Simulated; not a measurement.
# Bands of SiC along high-symmetry lines

SiC in the hexagonal space group P6₃mc; a = 3.074 Å and c = 5.045 Å. The bands below were taken from a PBE calculation by the program (a plane-wave cutoff of 420 eV and 12 × 12 × 6 k-points). Dots are the computed points. Zero is the top of the valence band.

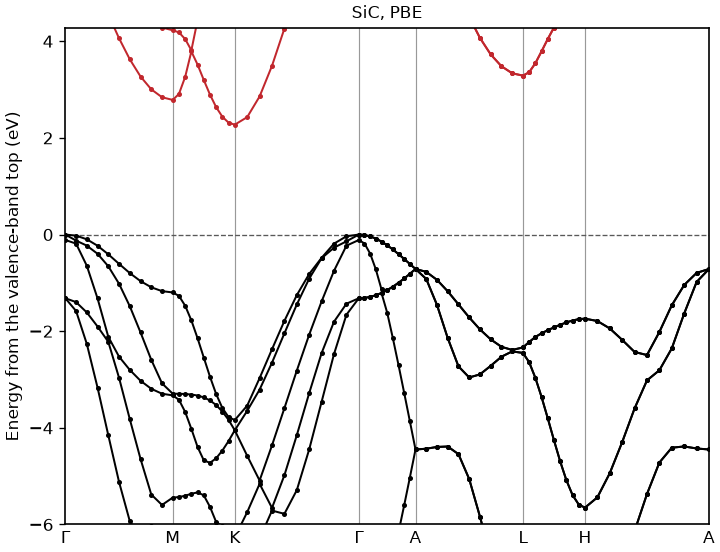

On the lines shown, the highest filled state is at Γ, the lowest empty one at K. That makes an indirect gap of 2.27 eV. Vertical transitions start at 3.98 eV, at M. Gaps from PBE tend to fall short of measured ones, often by a third or more.

```
point  highest filled (eV)  lowest empty (eV)  difference (eV)
    Γ                 0.00               4.82             4.82
    M                −1.20               2.79             3.98
    K                −3.84               2.27             6.11
    A                −0.71               5.91             6.62
    L                −2.34               3.29             5.62
    H                −1.74               5.08             6.82
```

Some of these levels lie outside the frame of the plot.

Run time: 9.2 s on 1 × NVIDIA H100 80GB HBM3 (shared by up to 6 runs) with 3 threads of AMD EPYC 7R13 (Zen 3), shared host (SCF and bands, PBE, SiC, 4 atoms, k-mesh 12×12×6, cutoff 420 eV).
